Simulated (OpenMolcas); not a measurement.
V³⁺: multiconfigurational calculation

System: V³⁺, among 6 point charges of −2 e at 2.03 Å, octahedron (Oh), whose field is part of the energies.
Method: state-averaged CASSCF, active space 2 electrons in the shell 3d, basis ANO-RCC-VTZP, DKH2 scalar Hamiltonian, spin-orbit coupling by RASSI with atomic mean-field integrals (OpenMolcas).

## The input
```
&GATEWAY
Coord
1

V 0.0 0.0 0.0
Basis=ANO-RCC-VTZP
Group=XYZ
NoMove
AngMom=0.0 0.0 0.0
AMFI
XField
3 Angstrom 0
2.030000 0.000000 0.000000 -2.000000
0.000000 2.030000 0.000000 -2.000000
0.000000 0.000000 2.030000 -2.000000
&SEWARD
&RASSCF
FileOrb=start.orb
Symmetry=1
Spin=3
nActEl=2 0 0
Inactive=3 6
Ras2=5 0
CIRoot=10 10 1
SDav=10
CIMx=300
Iter=120 100
PrWF=0.3
OrbListing=Nothing
MaxOrb=0
>>> COPY $Project.JobIph JOB001
&RASSCF
FileOrb=start.orb
Symmetry=1
Spin=1
nActEl=2 0 0
Inactive=3 6
Ras2=5 0
CIRoot=15 15 1
SDav=15
CIMx=300
Iter=120 100
PrWF=0.3
OrbListing=Nothing
MaxOrb=0
>>> COPY $Project.JobIph JOB002
&RASSI
NrOfJobIphs=2 10 15
1 2 3 4 5 6 7 8 9 10
1 2 3 4 5 6 7 8 9 10 11 12 13 14 15
IphNames
JOB001
JOB002
EJob
SpinOrbit
DIPRint=1.0
SOCoupling=1000.0
Subsets=2
Property=9
'ANGMOM' 1 'ANGMOM' 2 'ANGMOM' 3 'MLTPL  1' 1 'MLTPL  1' 2 'MLTPL  1' 3
'AMFI' 1 'AMFI' 2 'AMFI' 3
SOProperty=3
'ANGMOM' 1 'ANGMOM' 2 'ANGMOM' 3
```

The file start.orb holds starting orbitals from an earlier step. A driver script formed the levels outside the program, from RASSI's spin-orbit matrix and the active-space energies, averaged over the components of each term or state.

Launched with:
```bash
OMP_NUM_THREADS=1 MOLCAS_MEM=1689 MOLCAS_PROJECT=a pymolcas a.inp > a.log  # once for each step of the input, in one work folder
```

## Output (extracts)
```
--- SEWARD ---
Basis set label: V.ANO-RCC...6S5P3D2F1G.

      Electronic valence basis set:
      ------------------
      Associated Effective Charge  23.000000 au
      Associated Actual Charge     23.000000 au
      Nuclear Model: Point charge

      Shell  nPrim  nBasis  Cartesian Spherical Contaminant
         s      21       6        X
         p      15       5        X
         d      10       3                 X
         f       6       2                 X
         g       4       1                 X
                  Relativistic Douglas-Kroll-Hess integrals:
                    - DKH order of Hamiltonian: 2
                    - DKH order of Properties : 0
                  Atomic mean-field integrals
--- RASSCF ---
Wave function specifications:
      -----------------------------

      Number of closed shell electrons          18
      Number of electrons in active shells       2
      Max number of holes in RAS1 space          0
      Max nr of electrons in RAS3 space          0
      Number of inactive orbitals                9
      Number of active orbitals                  5
      Number of secondary orbitals              45
      Spin quantum number                      1.0
      State symmetry                             1
Orbital specifications:
      -----------------------

      Symmetry species                           1   2
                                                ag  au
      Frozen orbitals                            0   0
      Inactive orbitals                          3   6
      Active orbitals                            5   0
      RAS1 orbitals                              0   0
      RAS2 orbitals                              5   0
      RAS3 orbitals                              0   0
      Secondary orbitals                        22  23
      Deleted orbitals                           0   0
      Number of basis functions                 30  29
      Number of CSFs                            10
      Number of root(s) required                10
      Iter CI   SX   CI       RASSCF       Energy    max ROT     max BLB   max BLB  Level Ln srch  Step   QN
          iter iter root      energy       change     param      element    value   shift minimum  type update
 Nr of preliminary CI iterations:   1
        1   1   10    0  -955.58387660    0.00E+00  -1.69E-01*   5  11 2 -3.26E-01*  0.83   0.00    SX    NO
        2   1    9    0  -955.73258089   -1.49E-01* -5.33E-02    6  15 2 -6.53E-02*  0.97   0.00    SX    NO
        3   1    9    0  -955.74423960   -1.17E-02*  2.53E-02    3  11 1 -1.74E-02*  0.98   0.00    SX    NO
        4   1    8    0  -955.74672717   -2.49E-03*  1.16E-02    3  11 1 -8.08E-03*  0.99   0.00    SX    NO
        5   1    8    0  -955.74733323   -6.06E-04*  1.12E-02    3  11 1 -3.55E-03*  0.99   2.02    LS   YES
        6   1    7    0  -955.74753991   -2.07E-04*  2.15E-03    5  14 2  1.74E-03*  0.99   1.06    QN   YES
        7   1    7    0  -955.74755140   -1.15E-05*  1.66E-03    5  14 2  5.95E-04*  0.99   1.78    LS   YES
        8   1    7    0  -955.74755411   -2.71E-06* -7.56E-04    6  14 1 -3.43E-04*  0.99   1.01    QN   YES
        9   1    6    0  -955.74755476   -6.49E-07* -1.45E-04    6  15 2 -1.30E-04*  0.99   1.17    QN   YES
       10   1    5    0  -955.74755479   -3.12E-08*  1.83E-05    6  15 2 -3.79E-05   0.99   1.18    QN   YES
       11   1    4    0  -955.74755479   -1.96E-09   3.93E-06    6  12 2 -4.54E-06   0.99   1.13    QN   YES
      Convergence after 11 iterations
       12   1    4    0  -955.74755479   -5.93E-11   3.93E-06    6  12 2 -1.06E-06   0.99   1.13    QN   YES
      Natural orbitals and occupation numbers for root  1
      sym 1:  -0.000000   0.876949   0.123051   0.876949   0.123051
      Natural orbitals and occupation numbers for root  2
      sym 1:   0.938985   0.061015  -0.000000   0.938985   0.061015
      Natural orbitals and occupation numbers for root  3
      sym 1:   0.938968   0.938968  -0.000000   0.061032   0.061032
::    RASSCF root number  1 Total energy:   -955.78458091
::    RASSCF root number  2 Total energy:   -955.78458091
::    RASSCF root number  3 Total energy:   -955.78458091
::    RASSCF root number  4 Total energy:   -955.76514729
::    RASSCF root number  5 Total energy:   -955.76514729
::    RASSCF root number  6 Total energy:   -955.76514729
::    RASSCF root number  7 Total energy:   -955.74168090
::    RASSCF root number  8 Total energy:   -955.69489414
::    RASSCF root number  9 Total energy:   -955.69489414
::    RASSCF root number 10 Total energy:   -955.69489414
--- RASSCF ---
Wave function specifications:
      -----------------------------

      Number of closed shell electrons          18
      Number of electrons in active shells       2
      Max number of holes in RAS1 space          0
      Max nr of electrons in RAS3 space          0
      Number of inactive orbitals                9
      Number of active orbitals                  5
      Number of secondary orbitals              45
      Spin quantum number                      0.0
      State symmetry                             1
Orbital specifications:
      -----------------------

      Symmetry species                           1   2
                                                ag  au
      Frozen orbitals                            0   0
      Inactive orbitals                          3   6
      Active orbitals                            5   0
      RAS1 orbitals                              0   0
      RAS2 orbitals                              5   0
      RAS3 orbitals                              0   0
      Secondary orbitals                        22  23
      Deleted orbitals                           0   0
      Number of basis functions                 30  29
      Number of CSFs                            15
      Number of root(s) required                15
      Iter CI   SX   CI       RASSCF       Energy    max ROT     max BLB   max BLB  Level Ln srch  Step   QN
          iter iter root      energy       change     param      element    value   shift minimum  type update
 Nr of preliminary CI iterations:   1
        1   1    7    0  -955.67572378    0.00E+00   8.09E-03    6  14 1 -5.48E-03*  0.99   0.00    SX    NO
        2   1    8    0  -955.67624441   -5.21E-04* -3.95E-03    4  12 2 -5.15E-03*  0.98   0.00    SX    NO
        3   1    8    0  -955.67634976   -1.05E-04*  2.33E-03    4  12 2 -2.09E-03*  0.98   0.00    SX    NO
        4   1    7    0  -955.67637992   -3.02E-05*  1.37E-03    4  12 2 -1.01E-03*  0.98   0.00    SX    NO
        5   1    7    0  -955.67638960   -9.68E-06* -1.86E-03    4  12 2 -5.02E-04*  0.98   2.37    LS   YES
        6   1    7    0  -955.67639445   -4.85E-06*  1.37E-04    3  11 1 -2.16E-04*  0.98   1.01    QN   YES
        7   1    6    0  -955.67639464   -1.90E-07* -1.05E-04    3  11 1 -9.18E-05   0.98   1.77    LS   YES
        8   1    5    0  -955.67639469   -4.43E-08* -2.39E-05    4  15 2  2.50E-05   0.98   1.00    QN   YES
        9   1    4    0  -955.67639469   -2.15E-09  -1.51E-05    4  15 2  1.01E-05   0.98   1.55    QN   YES
      Convergence after  9 iterations
       10   1    4    0  -955.67639469   -4.26E-10  -1.51E-05    4   9 2  1.55E-06   0.98   1.55    QN   YES
      Natural orbitals and occupation numbers for root  1
      sym 1:   0.759928   0.239466   0.000001   0.764266   0.236339
      Natural orbitals and occupation numbers for root  2
      sym 1:   0.760756   0.763399   0.236970   0.238875   0.000000
      Natural orbitals and occupation numbers for root  3
      sym 1:   0.755526   0.244494   0.244599   0.755381   0.000000
::    RASSCF root number  1 Total energy:   -955.71793006
::    RASSCF root number  2 Total energy:   -955.71793006
::    RASSCF root number  3 Total energy:   -955.71793006
::    RASSCF root number  4 Total energy:   -955.71459998
::    RASSCF root number  5 Total energy:   -955.71459998
::    RASSCF root number  6 Total energy:   -955.67908909
::    RASSCF root number  7 Total energy:   -955.67908909
::    RASSCF root number  8 Total energy:   -955.67908909
::    RASSCF root number  9 Total energy:   -955.66969386
::    RASSCF root number 10 Total energy:   -955.66969386
::    RASSCF root number 11 Total energy:   -955.66969386
::    RASSCF root number 12 Total energy:   -955.66965003
::    RASSCF root number 13 Total energy:   -955.65831677
::    RASSCF root number 14 Total energy:   -955.65831677
::    RASSCF root number 15 Total energy:   -955.53029781
--- RASSI ---
SPIN-FREE ENERGIES:
  (Shifted by EMIN (a.u.) =       -955.7845809121)

 SF State       Relative EMIN(au)   Rel lowest level(eV)    D:o, cm**(-1)      L_eff

     1             0.0000000000        0.0000000000              0.0000         3.0
     2             0.0000000000        0.0000000000              0.0000         3.0
     3             0.0000000000        0.0000000000              0.0000         3.0
     4             0.0194336184        0.5288156969           4265.1862         3.0
     5             0.0194336184        0.5288156969           4265.1862         3.0
     6             0.0194336184        0.5288156969           4265.1862         3.0
     7             0.0429000089        1.1673687127           9415.4636         3.0
    11             0.0666508527        1.8136620958          14628.1713         2.3
    12             0.0666508527        1.8136620958          14628.1713         2.3
    13             0.0666508538        1.8136621254          14628.1716         2.3
    14             0.0699809296        1.9042781056          15359.0387         2.6
    15             0.0699809303        1.9042781240          15359.0389         2.6
    10             0.0896867717        2.4405013858          19683.9712         1.0
     8             0.0896867717        2.4405013858          19683.9712         1.0
     9             0.0896867717        2.4405013858          19683.9712         1.0
    16             0.1054918250        2.8705787971          23152.7794         3.8
    17             0.1054918250        2.8705787971          23152.7794         3.8
    18             0.1054918250        2.8705787971          23152.7794         3.8
    19             0.1148870557        3.1262360462          25214.7942         4.0
    20             0.1148870557        3.1262360462          25214.7942         4.0
    21             0.1148870557        3.1262360462          25214.7942         4.0
    22             0.1149308799        3.1274285650          25224.4125         3.9
    23             0.1262641469        3.4358224703          27711.7771         3.6
    24             0.1262641469        3.4358224703          27711.7771         3.6
    25             0.2542831008        6.9193956722          55808.6898         0.5
     Dipole printing threshold changed to   1.00000000E+00
Eigenvalues of complex Hamiltonian:
   -----------------------------------
  (Shifted by EMIN (a.u.) =       -955.7845809121)

 SO State       Relative EMIN(au)   Rel lowest level(eV)    D:o, cm**(-1)     J-value

     1            -0.0008454757        0.0000000000              0.0000         2.0
     2            -0.0008454757        0.0000000000              0.0000         2.2
     3            -0.0007563989        0.0024239044             19.5501         2.1
     4            -0.0007563989        0.0024239044             19.5501         2.2
     5            -0.0007563989        0.0024239044             19.5501         2.2
     6             0.0006503992        0.0407048296            328.3066         2.3
     7             0.0006503992        0.0407048296            328.3066         3.1
     8             0.0006503992        0.0407048296            328.3066         3.1
     9             0.0013912974        0.0608656985            490.9150         3.2
    10             0.0189634877        0.5390293550           4347.5649         2.4
    11             0.0191339743        0.5436685310           4384.9824         2.4
    12             0.0191339743        0.5436685310           4384.9824         2.4
    13             0.0191339743        0.5436685310           4384.9824         2.5
    14             0.0197096882        0.5593345049           4511.3370         2.9
    15             0.0197096882        0.5593345049           4511.3370         2.9
    16             0.0197096882        0.5593345049           4511.3370         2.5
    17             0.0197805547        0.5612628819           4526.8904         3.0
    18             0.0197805547        0.5612628820           4526.8904         2.6
    19             0.0429599971        1.1920076412           9614.1900         2.6
    20             0.0429599971        1.1920076412           9614.1900         2.8
    21             0.0429599971        1.1920076412           9614.1900         2.6
    22             0.0666333615        1.8361927038          14809.8929         2.0
    23             0.0666333615        1.8361927038          14809.8929         2.0
    24             0.0666333626        1.8361927334          14809.8932         1.4
    25             0.0699161213        1.9255211489          15530.3754         2.2
    26             0.0699161220        1.9255211672          15530.3756         1.9
    27             0.0887217342        2.4372479457          19657.7304         0.1
    28             0.0892218930        2.4508579584          19767.5025         0.7
    29             0.0892218930        2.4508579584          19767.5025         0.7
    30             0.0892218930        2.4508579584          19767.5025         1.0
    31             0.0902047421        2.4776026454          19983.2130         1.8
    32             0.0902047421        2.4776026454          19983.2130         1.8
    33             0.0902047421        2.4776026454          19983.2130         1.0
    34             0.0902248272        2.4781491878          19987.6212         2.0
    35             0.0902248272        2.4781491878          19987.6212         1.0
    36             0.1055172699        2.8942777545          23343.9244         3.3
    37             0.1055172699        2.8942777545          23343.9244         2.9
    38             0.1055172699        2.8942777545          23343.9244         2.9
    39             0.1148955962        3.1494750116          25402.2291         3.8
    40             0.1148955962        3.1494750116          25402.2291         3.8
    41             0.1148955962        3.1494750116          25402.2291         1.6
Weights of the five most important spin-orbit-free states for each spin-orbit state.

 SO State  Total energy (au)           Spin-free states, spin, and weights
 -------------------------------------------------------------------------------------------------------
    1        -0.000845       3 1.0  0.4920    2 1.0  0.3513    1 1.0  0.1503    6 1.0  0.0032    5 1.0  0.0017
    2        -0.000845       1 1.0  0.5121    2 1.0  0.3111    3 1.0  0.1704    4 1.0  0.0028    5 1.0  0.0023
    3        -0.000756       3 1.0  0.4889    2 1.0  0.4807    1 1.0  0.0280    4 1.0  0.0011    5 1.0  0.0011
    4        -0.000756       1 1.0  0.4942    2 1.0  0.2994    3 1.0  0.2039    6 1.0  0.0011    5 1.0  0.0006
    5        -0.000756       1 1.0  0.4753    3 1.0  0.3048    2 1.0  0.2175    6 1.0  0.0010    4 1.0  0.0006
    6         0.000650       3 1.0  0.4912    2 1.0  0.4864    1 1.0  0.0200    4 1.0  0.0012    5 1.0  0.0011
    7         0.000650       3 1.0  0.4979    1 1.0  0.4871    2 1.0  0.0126    4 1.0  0.0011    6 1.0  0.0011
    8         0.000650       2 1.0  0.4985    1 1.0  0.4906    3 1.0  0.0085    6 1.0  0.0012    5 1.0  0.0011
    9         0.001391       1 1.0  0.3333    3 1.0  0.3333    2 1.0  0.3333   22 0.0  0.0001   10 1.0  0.0000
   10         0.018963       5 1.0  0.3333    4 1.0  0.3333    6 1.0  0.3333    3 1.0  0.0000    2 1.0  0.0000
   11         0.019134       6 1.0  0.4968    5 1.0  0.4933    4 1.0  0.0037    7 1.0  0.0033    1 1.0  0.0011
   12         0.019134       6 1.0  0.4969    4 1.0  0.4933    5 1.0  0.0036    7 1.0  0.0033    1 1.0  0.0011
```

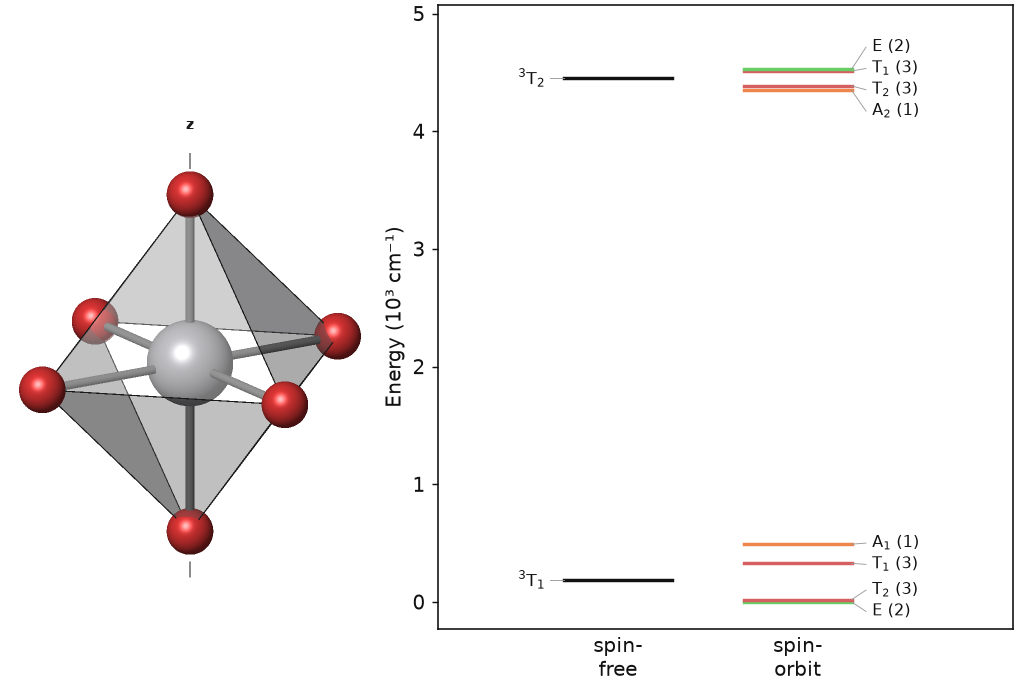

V³⁺ (3d²) among 6 point charges of −2 e at 2.03 Å, arranged as: octahedron (Oh), with its levels. Labels give the representation in O, Td, D4 or D3 as the site allows (double group for half-integer spin) where it could be assigned and, in brackets, the degeneracy; spin-free states, where drawn, share the zero of the spin-orbit levels. The ground level is E, doubly degenerate, 100 % from states of spin multiplicity 3. Its principal g values are all close to zero. The next level lies at 20 cm⁻¹ (T₂). The lowest spin-free state is ³T₁, from the free-ion F term; of the same spin there follows at 4,270 cm⁻¹ (³T₂) above it.

## Summary

- outcome: converged
- energy of the lowest spin-free term: −955.78458 hartree
- energy of the lowest spin-orbit level: −955.78543 hartree
- largest spread among components of a term: 0.0 cm⁻¹
- hardware: 1 thread of Intel Xeon @ 2.90GHz (Ice Lake), 64 GiB of memory available, shared host
- wall time: 6 s

## Remarks

Without dynamic correlation the splittings between terms come out too large, often by 20 to 50 %. Caveats: point charges lack covalency, field too small at true ligand charges.
